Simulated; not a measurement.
## Single-point calculation of RbAu

RbAu (Pm-3m, 2 atoms in the cell), computed with DFT PBE, scalar-relativistic, plane waves, PAW, no spin polarisation.

The structure derives from an entry of the Crystallography Open Database. Figures and captions count atoms from 1; the log counts them from 0 in places.

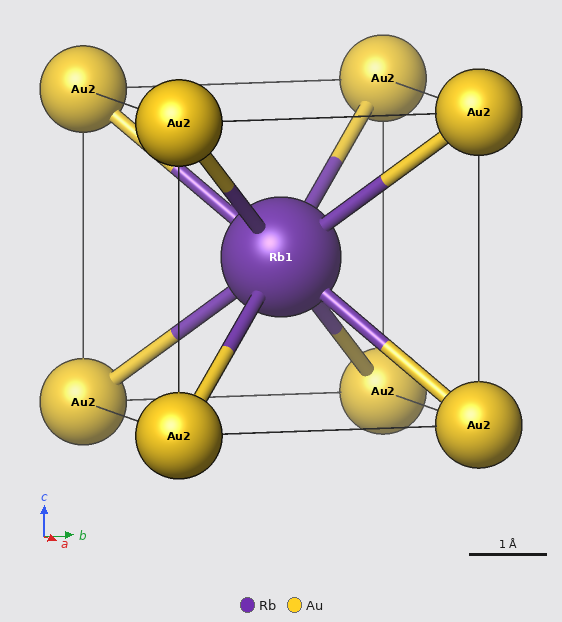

**Figure 1.** The structure (ball-and-stick view of the cell of the calculation, seen slightly off an axis; atoms are numbered from 1 in the order of the input). Near neighbours in the crystal (not all of them lie inside the picture): Rb has 8 Au at 3.56 Å; Au has 8 Rb at 3.56 Å.

The input:
```yaml
crystal:
  lattice:
    - [4.111614718, 0.0, 0.0]
    - [0.0, 4.111614718, 0.0]
    - [0.0, 0.0, 4.111614718]
  atoms:
    - { symbol: Rb, position: [0.5, 0.5, 0.5] }
    - { symbol: Au, position: [0.0, 0.0, 0.0] }
basis:
  ecutwfc: 420
  ecutrho_ratio: 4
kpoints:
  mp_grid: { grid: [8, 8, 8] }
hamiltonian:
  xc: pbe
scf:
  occupations: { method: gaussian, width: 0.05 }
output:
  forces: true
  stress: true
  eigenvalues: true
```

Hardware: 8 threads of Arm Neoverse V2, 24 GiB of memory available, shared host.

Command:
```bash
dft run input.yaml --threads 8 --pin off --max-ram 15360MiB --backend cpu --events-out ev --progress --plain --runs-dir out
```

Output:
```
Engine: dft, aarch64-unknown-linux-gnu
Pseudopotentials: kind: paw
Pseudopotential: Rb, paw, valence charge 9, recommended cutoff 420 eV (normal), Rb.paw
Pseudopotential: Au, paw, valence charge 19, recommended cutoff 420 eV (normal), Au.paw
Functional definition: PBE
  parameter kappa = 0.804
  parameter beta = 0.06672455060314922
  exchange = pbe_x(kappa = kappa, mu = beta*pi^2/3)
  correlation = pbe_c(beta = beta)
Crystal: 2 atoms, lattice volume = 69.508 Å³
Basis set: ecut = 420 eV, 1357 PW (Γ), exchange–correlation on 60×60×60 points (8 copies of the dense FFT grid, shifted against one another)
Bands: 18, of which v1, the nominal top of the filled ones, is band 14 counted from 1 (13 counted from 0)
Symmetry: 48 space group operations
Space group: Pm-3m (ITA 221), of the structure as read, at distance tolerance 4.1e-5 Å
k-points: 35 of 512
Non-local potential: Rb, projectors of the file, l = 0: 3, l = 1: 2, l = 2: 2
Non-local potential: Au, projectors of the file, l = 0: 3, l = 1: 2, l = 2: 2, l = 3: 1
PAW form: soft (Blöchl's): semilocal exchange-correlation on the pseudo side does not see the compensation charge
PAW one-centre angular grid: Rb, 110 points (default); XC on 64 Gauss nodes
PAW one-centre angular grid: Au, 590 points (default); XC on 64 Gauss nodes
Initial density: superposition of atomic densities (neutral atoms: chi_scale 0, normalization atom), corrected by the library's trained network
Initial wavefunctions: pseudopotential atomic-orbital guess
Functional: x = pbe(κ = 0.804, μ = 0.2195149727645171), c = pbe(β = 0.06672455060314922)
SCF iter   1: F=—  HF=-16417.206795 eV  |F-HF|=—  |Δ(HF+E_count)|=         —  Δρ=1.07e-3  dr2=1.38e-3  ethr=1.77e-3  ⟨swp⟩=5.8  Hψ=3259  notcnv=0
preconditioner: auto → Resta (q_TF=auto, 2.345 Å⁻¹)  ε∞=5.0  [insulator: Δε(μ)=0.269 eV  Ē_g=9.488 eV  σ=0.050 eV  W_gap=1.00  n_scr=18 (ndim 8)  ℏωp=18.9 eV  f_vac=0.020  D(μ)=0.00/eV (n_scr^D=0)  ε∞_Penn≈5.0]
SCF iter   2: F=—  HF=-16417.208467 eV  |F-HF|=—  |Δ(HF+E_count)|=   1.67e-3  Δρ=3.62e-4  dr2=4.85e-5  ethr=4.94e-6  ⟨swp⟩=3.1  Hψ=1575  notcnv=0
SCF iter   3: F=—  HF=-16417.208564 eV  |F-HF|=—  |Δ(HF+E_count)|=   9.69e-5  Δρ=1.73e-4  dr2=1.57e-5  ethr=1.73e-7  ⟨swp⟩=2.5  Hψ=1086  notcnv=0
SCF iter   4: F=—  HF=-16417.208617 eV  |F-HF|=—  |Δ(HF+E_count)|=   5.35e-5  Δρ=5.45e-5  dr2=2.71e-6  ethr=5.60e-8  ⟨swp⟩=2.0  Hψ=934  notcnv=0
SCF iter   5: F=—  HF=-16417.208621 eV  |F-HF|=—  |Δ(HF+E_count)|=   4.33e-6  Δρ=8.59e-6  dr2=1.31e-7  ethr=9.67e-9  ⟨swp⟩=2.0  Hψ=934  notcnv=0
SCF iter   6: F=-16417.208621 eV  HF=-16417.208621 eV  |F-HF|=1.24e-9  |Δ(HF+E_count)|=   2.79e-8  Δρ=1.47e-6  dr2=1.61e-9  ethr=3.57e-10  ⟨swp⟩=6.5  Hψ=2917  notcnv=0
SCF 1 converged in 6 iterations: F = -16417.208621 eV  dr2 = 1.61e-9
  greatest PAW one-centre occupation: 1.000 electrons in one spin orbital (limit 2), on the Au atom at site 1 (counted from 0), in its partial waves of l = 0
```

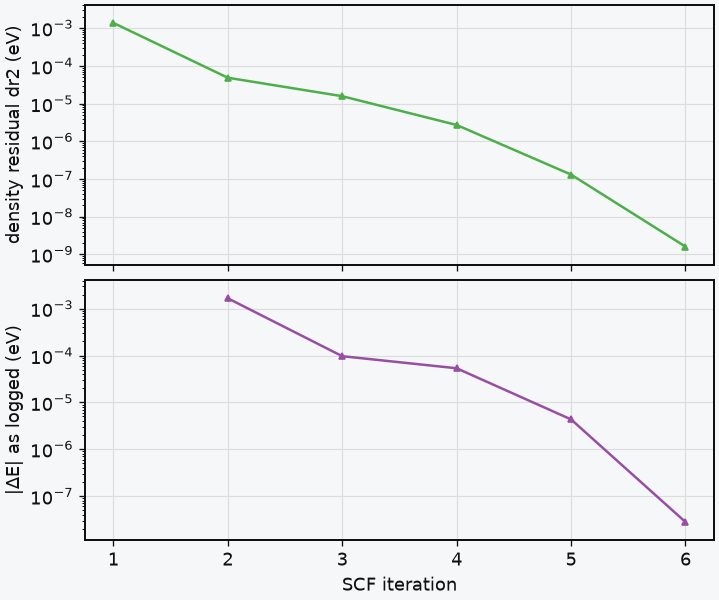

**Figure 2.** Convergence of the self-consistent field: density residual dr2 and size of the energy change against the SCF iteration. The residual falls at every step.

```
SCF converged after 6 iterations
Free energy (F): -16417.208621 eV
Harris-Foulkes:  -16417.208621 eV  (|F-HF|=1.24e-9)
Internal energy: -16417.208621 eV  (E = F + TS)
E sigma→0 (E₀):  -16417.208621 eV
Entropy (-TS):   -0.000000 eV (-0.000 meV/atom)
Fermi energy:    7.326279 eV
--- Per-component energies (eV) ---
  E_band       = -490.994373
  E_kinetic    = 801.463549
  E_local      = -3482.952663  (includes V_loc(G=0)·N_el)
  E_nonlocal   = 246.345405
  E_hartree    = 1378.831932
  E_xc         = -359.092201
  E_vxc        = -412.458464  (∫ρ·V_xc dr)
  E_paw        = -12325.526181  (= ΣΔE_a)
  E_vpaw       = -401.059358  (= ΣTr[D̂ρ^β])
  E_aug_tail   = 0.001410  (compensation charges beyond the density's cutoff)
  E_ewald      = -2676.279873
  E_smearing   = -0.000000  (= −TS)
  E_closure    = 0.000000  (closes the sum)
  Σ components = -16417.208621   (vs F -16417.208621, Δ=0.00e0)
--- Forces (eV/Å), atoms counted from 1 ---
  atom   1  Rb    -0.00000000     0.00000000     0.00000000
  atom   2  Au     0.00000000    -0.00000000    -0.00000000
  max |Σ_I F_I| component: 1.45e-30 eV/Å
--- Stress (GPa, compression-positive) ---
        0.851145      -0.000000       0.000000
       -0.000000       0.851145       0.000000
        0.000000       0.000000       0.851145
  P = ⅓ Tr σ = 0.8511 GPa (8.511 kbar)
--- Band table (eV; the first three rows and the last of 35) ---
  k-point 0: bands = ["-96.8096", "-48.2646", "-48.2646", "-48.2646", "-19.8571", "-3.8371", "-3.8371", "-3.8371", "3.3085", "4.1840", "4.1840", "4.6740", "4.6740", "4.6740", "11.8830", "11.8830", "13.5056", "13.5056"]
  k-point 1: bands = ["-96.8096", "-48.2647", "-48.2646", "-48.2646", "-19.8540", "-3.9028", "-3.8332", "-3.8332", "3.4961", "4.1981", "4.2467", "4.6642", "4.6642", "4.6791", "11.3188", "11.8795", "13.2111", "13.2111"]
  k-point 2: bands = ["-96.8096", "-48.2650", "-48.2646", "-48.2646", "-19.8464", "-4.0548", "-3.8239", "-3.8239", "3.9698", "4.2326", "4.4575", "4.6412", "4.6412", "4.6915", "9.8290", "11.8705", "12.6691", "12.6691"]
  k-point 34: bands = ["-96.8096", "-48.2653", "-48.2653", "-48.2653", "-19.7968", "-4.1118", "-4.1118", "-4.1118", "4.5030", "4.5030", "4.5030", "4.9300", "4.9300", "7.2048", "8.8627", "8.8627", "8.8627", "15.3475"]
```

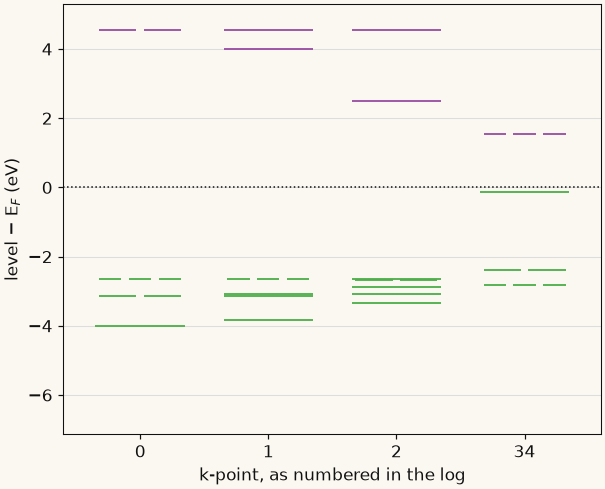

**Figure 3.** Kohn–Sham levels near the Fermi level (dotted) at the few k-points that the log prints; levels within 0.02 eV of each other stand side by side. Among these points the highest filled and lowest empty levels are 1.66 eV apart; the gap on the full mesh, 0.25 eV, has an edge at a point that isn't printed.

Key numbers:

- outcome: converged
- space group (tolerance 0.01 Å): Pm-3m (221)
- electrons treated: 28
- free energy: −16417.2086 eV
- Fermi energy: 7.326 eV
- gap on the k-point mesh: 0.25 eV
- pressure: 0.85 GPa
- largest force (length of the vector): under 0.001 eV/Å
- peak memory: 0.37 GiB

Notes:

Spin–orbit coupling is left out, which matters for Au.

Cost: the PBE single point behind this (2 atoms in its input) took 0.45 s on 8 threads of Arm Neoverse V2. The machine was shared with other jobs. The program was a development build.
